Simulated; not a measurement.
**C₇H₉N: one molecule under many settings**

Aim: run C₇H₉N under a spread of inputs, and see what each costs and gives.

The runs use an electronic-structure code, Gaussian basis; the settings change from run to run.

## 1. The geometry

The geometry comes from an earlier relaxation with PBE0-D4 in a triple-zeta def2 set; it is a stationary point, not always the lowest conformer.

SMILES `N#CC1=CCCCC1`, 17 atoms, charge 0, spin multiplicity 1.

Atoms are counted from 1 here; the program's logs count them from 0.

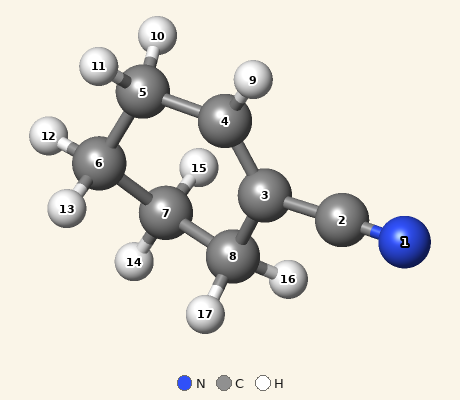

The structure; nitrogen blue, carbon grey, hydrogen white; atoms are numbered from 1 in the order of the file.

## 2. revPBE0/def2-mTZVPP

This run has charge -1, multiplicity 2.

File in.yaml:

```yaml
crystal:
  periodic: [false, false, false]
  atoms:
    - {symbol: N, position_ang: [2.395304, -2.315094, 1.941471]}
    - {symbol: C, position_ang: [1.726243, -1.601574, 1.331451]}
    - {symbol: C, position_ang: [0.859609, -0.736850, 0.599758]}
    - {symbol: C, position_ang: [1.376057, 0.133419, -0.274319]}
    - {symbol: C, position_ang: [0.547235, 1.097027, -1.052297]}
    - {symbol: C, position_ang: [-0.875745, 1.202071, -0.522489]}
    - {symbol: C, position_ang: [-1.437889, -0.176445, -0.213044]}
    - {symbol: C, position_ang: [-0.616770, -0.869079, 0.863536]}
    - {symbol: H, position_ang: [2.450348, 0.146249, -0.429283]}
    - {symbol: H, position_ang: [0.542909, 0.783755, -2.105344]}
    - {symbol: H, position_ang: [1.037552, 2.076207, -1.045657]}
    - {symbol: H, position_ang: [-1.506909, 1.724923, -1.244964]}
    - {symbol: H, position_ang: [-0.876826, 1.804891, 0.392485]}
    - {symbol: H, position_ang: [-2.480618, -0.107168, 0.105852]}
    - {symbol: H, position_ang: [-1.425416, -0.784820, -1.124365]}
    - {symbol: H, position_ang: [-0.875157, -1.929840, 0.926114]}
    - {symbol: H, position_ang: [-0.839916, -0.447683, 1.851093]}
basis:
  gaussian: {orbitals: def2-mTZVPP}
total_charge: -1
magnetization: {spin_polarized: true, initial_magnetization: 1}
hamiltonian: {xc: {name: revPBE0}}
```

Started as:

```
$ dft run in.yaml --threads 2 --pin off --events-out ev --progress --plain --max-ram 20480MiB --backend cpu
```

Standard output:

```text
Functional definition: revPBE0
  name "revPBE0"
  cite "Zhang & Yang, Phys. Rev. Lett. 80, 890 (1998) doi:10.1103/PhysRevLett.80.890"
  cite "Adamo & Barone, J. Chem. Phys. 110, 6158 (1999) doi:10.1063/1.478522"
  cite "Perdew, Burke & Ernzerhof, Phys. Rev. Lett. 77, 3865 (1996) doi:10.1103/PhysRevLett.77.3865"
  parameter a = 0.25
  parameter kappa = 1.245
  parameter beta = 0.06672455060314922
  exchange = (1 - a)*pbe_x(kappa = kappa, mu = beta*pi^2/3) + a*exact_x
  correlation = pbe_c(beta = beta)
1964 factors; their error is unknown
mean field evaluation 1: about -8884.3229 eV, gradient 4.3e1 eV
mean field evaluation 2: about -8878.5818 eV, gradient 5.5e1 eV
mean field evaluation 4: about -8893.1004 eV, gradient 5.1e0 eV
mean field evaluation 8: about -8893.2191 eV, gradient 1.3e-1 eV
mean field evaluation 16: about -8893.2133 eV, gradient 2.4e-3 eV
mean field -8893.21332450 eV, -326.8195616390 hartree, gradient 6.1e-5 eV, S^2 0.756173; 0 other end points of the search recorded, 0 dependent functions left out
reference -8893.21336332 eV, -326.8195630653 hartree; 30, 29 occupied and 172, 173 virtual orbitals, 1964 factors
Total energy: -8893.21336332 eV, -326.8195630653 hartree
```

Wall time 9 s (2 threads of AMD EPYC 7R13, shared host); peak memory 0.87 GiB.

⟨S²⟩ 0.756.

## 3. CCSD(T)/def2-TZVP

This run has 2 DIIS vectors, high accuracy.

in.yaml, as its differences from that of step 2:

```diff
@@ -21,5 +21,5 @@
 basis:
-  gaussian: {orbitals: def2-mTZVPP}
-total_charge: -1
-magnetization: {spin_polarized: true, initial_magnetization: 1}
-hamiltonian: {xc: {name: revPBE0}}
+  gaussian: {orbitals: def2-TZVP}
+hamiltonian: {xc: {name: HF}}
+correlation: {method: ccsd_t, diis_vectors: 2}
+accuracy: high
```

Started as:

```
$ dft run in.yaml --threads 2 --pin off --events-out ev --progress --plain --max-ram 20480MiB --backend cuda --devices 0, --max-vram 18GiB
```

Standard output:

```text
Functional definition: HF
  name "HF"
  cite "Fock, Z. Phys. 61, 126 (1930) doi:10.1007/BF01340294"
  parent pbe
  exchange = exact_x
  correlation = 0
5575 factors; integrals over basis functions are off by at most 3.2e-8 eV
mean field evaluation 1: about -8833.9360 eV, gradient 4.6e1 eV
mean field evaluation 2: about -8834.3390 eV, gradient 4.6e1 eV
mean field evaluation 4: about -8839.9918 eV, gradient 8.1e0 eV
mean field evaluation 8: about -8840.1752 eV, gradient 4.7e-1 eV
mean field evaluation 16: about -8840.1761 eV, gradient 1.9e-8 eV
mean field -8840.17614024 eV, -324.8704810670 hartree, gradient 1.8e-8 eV, S^2 0.000000; 0 other end points of the search recorded, 0 dependent functions left out; unrestricted orbitals would lower it
8 core orbitals not correlated: weight in the atoms' cores, before any rotation towards them, 1.000 or more for the frozen orbitals, at most 0.000 for the correlated occupied ones
reference -8840.17614024 eV, -324.8704810670 hartree; 21, 21 occupied and 273, 273 virtual orbitals, 5575 factors
second order -35.44175321 eV of doubles, -0.00000000 eV of singles
cycle   1  -35.58618098 eV  change   -1.4e-1 eV  update   1.4e-1
cycle   2  -36.55409602 eV  change   -9.7e-1 eV  update   4.1e-2
cycle   3  -36.75562679 eV  change   -2.0e-1 eV  update   1.9e-2
cycle   4  -36.74913337 eV  change    6.5e-3 eV  update   5.4e-3
cycle   5  -36.76357376 eV  change   -1.4e-2 eV  update   2.5e-3
cycle   6  -36.75712351 eV  change    6.5e-3 eV  update   9.4e-4
cycle   7  -36.75731370 eV  change   -1.9e-4 eV  update   4.2e-4
cycle   8  -36.75640775 eV  change    9.1e-4 eV  update   1.8e-4
cycle   9  -36.75622391 eV  change    1.8e-4 eV  update   9.3e-5
cycle  10  -36.75615417 eV  change    7.0e-5 eV  update   4.1e-5
cycle  11  -36.75612400 eV  change    3.0e-5 eV  update   1.9e-5
cycle  12  -36.75610546 eV  change    1.9e-5 eV  update   9.8e-6
cycle  13  -36.75610488 eV  change    5.7e-7 eV  update   4.9e-6
cycle  14  -36.75610319 eV  change    1.7e-6 eV  update   2.4e-6
cycle  15  -36.75610261 eV  change    5.8e-7 eV  update   1.1e-6
cycle  16  -36.75610248 eV  change    1.3e-7 eV  update   3.9e-7
cycle  17  -36.75610245 eV  change    3.1e-8 eV  update   2.2e-7
cycle  18  -36.75610257 eV  change   -1.2e-7 eV  update   1.0e-7
cycle  19  -36.75608405 eV  change    1.9e-5 eV  update   4.8e-7
cycle  20  -36.75608439 eV  change   -3.4e-7 eV  update   1.3e-7
cycle  21  -36.75608362 eV  change    7.7e-7 eV  update   5.4e-8
cycle  22  -36.75608342 eV  change    2.1e-7 eV  update   1.9e-8
cycle  23  -36.75608347 eV  change   -4.8e-8 eV  update   6.5e-9
cycle  24  -36.75608345 eV  change    1.5e-8 eV  update   3.2e-9
cycle  25  -36.75608346 eV  change   -5.9e-9 eV  update   1.3e-9
cycle  26  -36.75608346 eV  change  -2.8e-10 eV  update  6.8e-10
perturbative correction -1.75871856 eV, -0.0646317150 hartree
Total energy: -8878.69094225 eV, -326.2858739349 hartree
```

It took 32 s on 1 × H100 (card shared with other runs) with 2 threads of AMD EPYC 7R13, shared host; peak host memory 1.3 GiB.

T1 0.012.

## 4. B97/aug-cc-pVTZ

Set apart from the defaults: multiplicity 3, a grid of angular degree 11, finite nuclei.

in.yaml, as its differences from that of step 3:

```diff
@@ -21,5 +21,5 @@
 basis:
-  gaussian: {orbitals: def2-TZVP}
-hamiltonian: {xc: {name: HF}}
-correlation: {method: ccsd_t, diis_vectors: 2}
-accuracy: high
+  gaussian: {orbitals: aug-cc-pVTZ, final_grid: {core_spheres: 5, valence_spheres: 4, degree: 11}, nuclear_model: gaussian}
+magnetization: {spin_polarized: true, initial_magnetization: 2}
+hamiltonian: {xc: {name: B97}}
+output: {forces: true}
```

Same command.

Standard output:

```text
Functional definition: B97
  name "B97"
  cite "Becke, J. Chem. Phys. 107, 8554 (1997) doi:10.1063/1.475007"
  parameter cx = 0.1943
  parameter cx0 = 0.8094
  parameter cx1 = 0.5073
  parameter cx2 = 0.7481
  parameter css0 = 0.1737
  parameter css1 = 2.3487
  parameter css2 = -2.4868
  parameter cos0 = 0.9454
  parameter cos1 = 0.7471
  parameter cos2 = -4.5961
  exchange = spin_sum(e_x_unif_s*poly(b97_u_x, cx0, cx1, cx2)) + cx*exact_x
  correlation = spin_sum(e_c_pw_same_spin*poly(b97_u_same, css0, css1, css2))
      + integral(e_c_pw_opposite_spin*poly(b97_u_opposite, cos0, cos1, cos2))
2160 factors; their error is unknown
mean field evaluation 1: about -8875.1256 eV, gradient 5.9e1 eV
mean field evaluation 2: about -8854.7570 eV, gradient 8.2e1 eV
mean field evaluation 4: about -8890.9701 eV, gradient 1.0e1 eV
mean field evaluation 8: about -8891.5130 eV, gradient 2.5e0 eV
mean field -8891.48226852 eV, -326.7559465050 hartree, gradient 1.6e-5 eV, S^2 2.013999; 0 other end points of the search recorded, 0 dependent functions left out
the calculation of the forces begins
reference -8891.48235013 eV, -326.7559495040 hartree; 30, 28 occupied and 545, 547 virtual orbitals, 2160 factors
Total energy: -8891.48235013 eV, -326.7559495040 hartree
Atom 0 at     2.395304    -2.315094     1.941471 Å, force     1.880118    -1.878540     1.545417 eV/Å
Atom 1 at     1.726243    -1.601574     1.331451 Å, force    -3.124442     2.878221    -2.351649 eV/Å
Atom 2 at     0.859609    -0.736850     0.599758 Å, force    -1.576527    -6.734693     6.292454 eV/Å
Atom 3 at     1.376057     0.133419    -0.274319 Å, force     3.074141     5.476712    -5.181353 eV/Å
Atom 4 at     0.547235     1.097027    -1.052297 Å, force     0.590357    -0.034534     0.279830 eV/Å
Atom 5 at    -0.875745     1.202071    -0.522489 Å, force    -0.300725     0.272041    -0.109562 eV/Å
Atom 6 at    -1.437889    -0.176445    -0.213044 Å, force    -0.353743    -0.000693    -0.155846 eV/Å
Atom 7 at    -0.616770    -0.869079     0.863536 Å, force     0.401380    -0.243048    -0.104475 eV/Å
Atom 8 at     2.450348     0.146249    -0.429283 Å, force    -0.000358     0.061566    -0.123292 eV/Å
Atom 9 at     0.542909     0.783755    -2.105344 Å, force    -0.216203    -0.020878    -0.233507 eV/Å
Atom 10 at     1.037552     2.076207    -1.045657 Å, force     0.033465     0.135605    -0.122432 eV/Å
Atom 11 at    -1.506909     1.724923    -1.244964 Å, force    -0.043438     0.003985    -0.005900 eV/Å
Atom 12 at    -0.876826     1.804891     0.392485 Å, force     0.021409     0.064108     0.065410 eV/Å
Atom 13 at    -2.480618    -0.107168     0.105852 Å, force    -0.082641    -0.028520    -0.049129 eV/Å
Atom 14 at    -1.425416    -0.784820    -1.124365 Å, force    -0.035507    -0.061695    -0.024443 eV/Å
Atom 15 at    -0.875157    -1.929840     0.926114 Å, force    -0.103040    -0.058208     0.106776 eV/Å
Atom 16 at    -0.839916    -0.447683     1.851093 Å, force    -0.164247     0.168570     0.171702 eV/Å
Dipole moment:    -0.649278     0.599190    -0.499937 e Å
```

It took 4.8 s on 1 × H100 (card shared with other runs) with 2 threads of AMD EPYC 7R13, shared host; peak host memory 1.3 GiB.

Largest force 9.351 eV/Å, dipole 4.88 D, ⟨S²⟩ 2.014.

## 5. B97/aug-cc-pVDZ

Set apart from the defaults: a point charge of 1.00 e beside it, high accuracy.

in.yaml, as its differences from that of step 4:

```diff
@@ -21,5 +21,4 @@
 basis:
-  gaussian: {orbitals: aug-cc-pVTZ, final_grid: {core_spheres: 5, valence_spheres: 4, degree: 11}, nuclear_model: gaussian}
-magnetization: {spin_polarized: true, initial_magnetization: 2}
+  gaussian: {orbitals: aug-cc-pVDZ, point_charges: [{charge: 1.00, position_ang: [6.893, 0.030, -0.485]}]}
 hamiltonian: {xc: {name: B97}}
-output: {forces: true}
+accuracy: high
```

Started as:

```
$ dft run in.yaml --threads 2 --pin off --events-out ev --progress --plain --max-ram 20480MiB --backend cpu
```

Standard output:

```text
Functional definition: B97
  name "B97"
  cite "Becke, J. Chem. Phys. 107, 8554 (1997) doi:10.1063/1.475007"
  parameter cx = 0.1943
  parameter cx0 = 0.8094
  parameter cx1 = 0.5073
  parameter cx2 = 0.7481
  parameter css0 = 0.1737
  parameter css1 = 2.3487
  parameter css2 = -2.4868
  parameter cos0 = 0.9454
  parameter cos1 = 0.7471
  parameter cos2 = -4.5961
  exchange = spin_sum(e_x_unif_s*poly(b97_u_x, cx0, cx1, cx2)) + cx*exact_x
  correlation = spin_sum(e_c_pw_same_spin*poly(b97_u_same, css0, css1, css2))
      + integral(e_c_pw_opposite_spin*poly(b97_u_opposite, cos0, cos1, cos2))
5041 factors; integrals over basis functions are off by at most 3.5e-9 eV
mean field evaluation 1: about -8877.2211 eV, gradient 8.0e1 eV
mean field evaluation 2: about -8864.3956 eV, gradient 1.1e2 eV
mean field evaluation 4: about -8892.9499 eV, gradient 8.8e0 eV
mean field evaluation 8: about -8893.3011 eV, gradient 1.1e0 eV
mean field evaluation 16: about -8893.3040 eV, gradient 7.8e-5 eV
mean field -8893.30402044 eV, -326.8228946532 hartree, gradient 1.3e-8 eV, S^2 0.000000; 0 other end points of the search recorded, 0 dependent functions left out
reference -8893.30402823 eV, -326.8228949394 hartree; 29, 29 occupied and 236, 236 virtual orbitals, 5041 factors
Total energy: -8893.30402823 eV, -326.8228949394 hartree
```

Wall time 65 s (2 threads of AMD EPYC 7R13, shared host); peak memory 2.9 GiB.

## 6. B3LYP5/aug-cc-pVTZ

in.yaml, as its differences from that of step 5:

```diff
@@ -21,4 +21,4 @@
 basis:
-  gaussian: {orbitals: aug-cc-pVDZ, point_charges: [{charge: 1.00, position_ang: [6.893, 0.030, -0.485]}]}
-hamiltonian: {xc: {name: B97}}
-accuracy: high
+  gaussian: {orbitals: aug-cc-pVTZ}
+hamiltonian: {xc: {name: B3LYP5}}
+output: {forces: true}
```

Started as:

```
$ dft run in.yaml --threads 2 --pin off --events-out ev --progress --plain --max-ram 20480MiB --backend cuda --devices 0, --max-vram 18GiB
```

Standard output:

```text
Functional definition: B3LYP5
  name "B3LYP5"
  cite "Stephens, Devlin, Chabalowski & Frisch, J. Phys. Chem. 98, 11623 (1994) doi:10.1021/j100096a001"
  cite "Becke, Phys. Rev. A 38, 3098 (1988) doi:10.1103/PhysRevA.38.3098"
  cite "Lee, Yang & Parr, Phys. Rev. B 37, 785 (1988) doi:10.1103/PhysRevB.37.785"
  cite "Vosko, Wilk & Nusair, Can. J. Phys. 58, 1200 (1980) doi:10.1139/p80-159"
  parameter a0 = 0.2
  parameter ax = 0.72
  parameter ac = 0.81
  exchange = (1 - a0 - ax)*slater_x + ax*b88_x + a0*exact_x
  correlation = (1 - ac)*vwn5_c + ac*lyp_c
2160 factors; their error is unknown
mean field evaluation 1: about -8874.7440 eV, gradient 8.8e1 eV
mean field evaluation 2: about -8858.6194 eV, gradient 1.2e2 eV
mean field evaluation 4: about -8892.5749 eV, gradient 9.4e0 eV
mean field evaluation 8: about -8892.7573 eV, gradient 8.0e-2 eV
mean field evaluation 16: about -8892.7098 eV, gradient 4.2e-4 eV
mean field -8892.70982101 eV, -326.8010582270 hartree, gradient 3.8e-5 eV, S^2 0.000000; 0 other end points of the search recorded, 0 dependent functions left out
the calculation of the forces begins
reference -8892.71018291 eV, -326.8010715265 hartree; 29, 29 occupied and 546, 546 virtual orbitals, 2160 factors
Total energy: -8892.71018291 eV, -326.8010715265 hartree
Atom 0 at     2.395304    -2.315094     1.941471 Å, force     0.061561    -0.070353     0.060923 eV/Å
Atom 1 at     1.726243    -1.601574     1.331451 Å, force     0.037873    -0.035885     0.029681 eV/Å
Atom 2 at     0.859609    -0.736850     0.599758 Å, force     0.174128    -0.035040     0.015553 eV/Å
Atom 3 at     1.376057     0.133419    -0.274319 Å, force     0.233022    -0.043508     0.010040 eV/Å
Atom 4 at     0.547235     1.097027    -1.052297 Å, force     0.156340     0.166019    -0.222277 eV/Å
Atom 5 at    -0.875745     1.202071    -0.522489 Å, force    -0.177431     0.270187    -0.009030 eV/Å
Atom 6 at    -1.437889    -0.176445    -0.213044 Å, force    -0.291275    -0.104136    -0.100974 eV/Å
Atom 7 at    -0.616770    -0.869079     0.863536 Å, force    -0.113498    -0.172689     0.223566 eV/Å
Atom 8 at     2.450348     0.146249    -0.429283 Å, force    -0.067878     0.010446     0.002454 eV/Å
Atom 9 at     0.542909     0.783755    -2.105344 Å, force    -0.002694     0.029220     0.029402 eV/Å
Atom 10 at     1.037552     2.076207    -1.045657 Å, force    -0.021866    -0.032833    -0.014952 eV/Å
Atom 11 at    -1.506909     1.724923    -1.244964 Å, force     0.021548    -0.011547     0.036814 eV/Å
Atom 12 at    -0.876826     1.804891     0.392485 Å, force    -0.012714    -0.009940    -0.046845 eV/Å
Atom 13 at    -2.480618    -0.107168     0.105852 Å, force     0.036199    -0.007408    -0.024460 eV/Å
Atom 14 at    -1.425416    -0.784820    -1.124365 Å, force    -0.022350     0.022964     0.038299 eV/Å
Atom 15 at    -0.875157    -1.929840     0.926114 Å, force    -0.002433     0.050445     0.008082 eV/Å
Atom 16 at    -0.839916    -0.447683     1.851093 Å, force    -0.008534    -0.025943    -0.036274 eV/Å
Dipole moment:    -0.604776     0.644472    -0.551466 e Å
```

It took 3.5 s on 1 × H100 (card shared with other runs) with 2 threads of AMD EPYC 7R13, shared host; peak host memory 1.2 GiB.

Largest force 0.325 eV/Å, dipole 5.00 D.

## 7. B97/cc-pVTZ-DK

in.yaml, as its differences from that of step 6:

```diff
@@ -21,4 +21,4 @@
 basis:
-  gaussian: {orbitals: aug-cc-pVTZ}
-hamiltonian: {xc: {name: B3LYP5}}
+  gaussian: {orbitals: cc-pVTZ-DK}
+hamiltonian: {xc: {name: B97}}
 output: {forces: true}
```

The command is unchanged.

Standard output:

```text
Functional definition: B97
  name "B97"
  cite "Becke, J. Chem. Phys. 107, 8554 (1997) doi:10.1063/1.475007"
  parameter cx = 0.1943
  parameter cx0 = 0.8094
  parameter cx1 = 0.5073
  parameter cx2 = 0.7481
  parameter css0 = 0.1737
  parameter css1 = 2.3487
  parameter css2 = -2.4868
  parameter cos0 = 0.9454
  parameter cos1 = 0.7471
  parameter cos2 = -4.5961
  exchange = spin_sum(e_x_unif_s*poly(b97_u_x, cx0, cx1, cx2)) + cx*exact_x
  correlation = spin_sum(e_c_pw_same_spin*poly(b97_u_same, css0, css1, css2))
      + integral(e_c_pw_opposite_spin*poly(b97_u_opposite, cos0, cos1, cos2))
1873 factors; their error is unknown
mean field evaluation 1: about -8886.1900 eV, gradient 7.5e1 eV
mean field evaluation 2: about -8877.7552 eV, gradient 9.6e1 eV
mean field evaluation 4: about -8898.5591 eV, gradient 1.1e1 eV
mean field evaluation 8: about -8898.8312 eV, gradient 3.8e-1 eV
mean field evaluation 16: about -8898.8066 eV, gradient 3.4e-4 eV
mean field -8898.80664015 eV, -327.0251121976 hartree, gradient 2.1e-5 eV, S^2 0.000000; 0 other end points of the search recorded, 0 dependent functions left out
the calculation of the forces begins
reference -8898.80666856 eV, -327.0251132418 hartree; 29, 29 occupied and 337, 337 virtual orbitals, 1873 factors
Total energy: -8898.80666856 eV, -327.0251132418 hartree
Relativity: scalar
Atom 0 at     2.395304    -2.315094     1.941471 Å, force     0.290138    -0.312926     0.268961 eV/Å
Atom 1 at     1.726243    -1.601574     1.331451 Å, force    -0.126070     0.144207    -0.125905 eV/Å
Atom 2 at     0.859609    -0.736850     0.599758 Å, force     0.113229    -0.078194     0.062297 eV/Å
Atom 3 at     1.376057     0.133419    -0.274319 Å, force     0.293271     0.009772    -0.048641 eV/Å
Atom 4 at     0.547235     1.097027    -1.052297 Å, force     0.146749     0.182685    -0.249160 eV/Å
Atom 5 at    -0.875745     1.202071    -0.522489 Å, force    -0.189711     0.302200     0.009863 eV/Å
Atom 6 at    -1.437889    -0.176445    -0.213044 Å, force    -0.306972    -0.123372    -0.131106 eV/Å
Atom 7 at    -0.616770    -0.869079     0.863536 Å, force    -0.131088    -0.179587     0.250749 eV/Å
Atom 8 at     2.450348     0.146249    -0.429283 Å, force     0.009663     0.009755    -0.006920 eV/Å
Atom 9 at     0.542909     0.783755    -2.105344 Å, force     0.000132     0.005555    -0.037743 eV/Å
Atom 10 at     1.037552     2.076207    -1.045657 Å, force     0.012306     0.030789    -0.011788 eV/Å
Atom 11 at    -1.506909     1.724923    -1.244964 Å, force    -0.018996     0.020841    -0.013491 eV/Å
Atom 12 at    -0.876826     1.804891     0.392485 Å, force    -0.009966     0.026751     0.011000 eV/Å
Atom 13 at    -2.480618    -0.107168     0.105852 Å, force    -0.031396    -0.001970     0.000538 eV/Å
Atom 14 at    -1.425416    -0.784820    -1.124365 Å, force    -0.018893    -0.015932    -0.018201 eV/Å
Atom 15 at    -0.875157    -1.929840     0.926114 Å, force    -0.015391    -0.022459     0.010475 eV/Å
Atom 16 at    -0.839916    -0.447683     1.851093 Å, force    -0.017006     0.001886     0.029072 eV/Å
Dipole moment:    -0.589748     0.626867    -0.536235 e Å
```

Run time: 3.5 s. Hardware: 1 × H100 (card shared with other runs) with 2 threads of AMD EPYC 7R13, shared host; peak host memory 0.97 GiB.

Largest force 0.504 eV/Å, dipole 4.87 D.

## 8. revPBE0/6-31G*

Options: D3(BJ) dispersion.

in.yaml, as its differences from that of step 7:

```diff
@@ -21,4 +21,3 @@
 basis:
-  gaussian: {orbitals: cc-pVTZ-DK}
-hamiltonian: {xc: {name: B97}}
-output: {forces: true}
+  gaussian: {orbitals: "6-31G*"}
+hamiltonian: {xc: {name: revPBE0}, dispersion: d3bj}
```

Started as:

```
$ dft run in.yaml --threads 2 --pin off --events-out ev --progress --plain --max-ram 20480MiB --backend cpu
```

Standard output:

```text
Functional definition: revPBE0
  name "revPBE0"
  cite "Zhang & Yang, Phys. Rev. Lett. 80, 890 (1998) doi:10.1103/PhysRevLett.80.890"
  cite "Adamo & Barone, J. Chem. Phys. 110, 6158 (1999) doi:10.1063/1.478522"
  cite "Perdew, Burke & Ernzerhof, Phys. Rev. Lett. 77, 3865 (1996) doi:10.1103/PhysRevLett.77.3865"
  parameter a = 0.25
  parameter kappa = 1.245
  parameter beta = 0.06672455060314922
  exchange = (1 - a)*pbe_x(kappa = kappa, mu = beta*pi^2/3) + a*exact_x
  correlation = pbe_c(beta = beta)
1803 factors; their error is unknown
mean field evaluation 1: about -8884.1671 eV, gradient 5.7e1 eV
mean field evaluation 2: about -8879.5357 eV, gradient 7.4e1 eV
mean field evaluation 4: about -8891.4827 eV, gradient 5.1e0 eV
mean field evaluation 8: about -8891.5382 eV, gradient 1.4e-1 eV
mean field evaluation 16: about -8891.4692 eV, gradient 1.4e-4 eV
mean field -8891.46918026 eV, -326.7554655202 hartree, gradient 6.0e-5 eV, S^2 0.000000; 0 other end points of the search recorded, 0 dependent functions left out
reference -8891.46920380 eV, -326.7554663855 hartree; 29, 29 occupied and 109, 109 virtual orbitals, 1803 factors
Total energy: -8892.45247262 eV, -326.7916008480 hartree
```

Run time: 2.6 s. Hardware: 2 threads of AMD EPYC 7R13, shared host; peak memory 0.34 GiB.

[end of part 1 of 2]
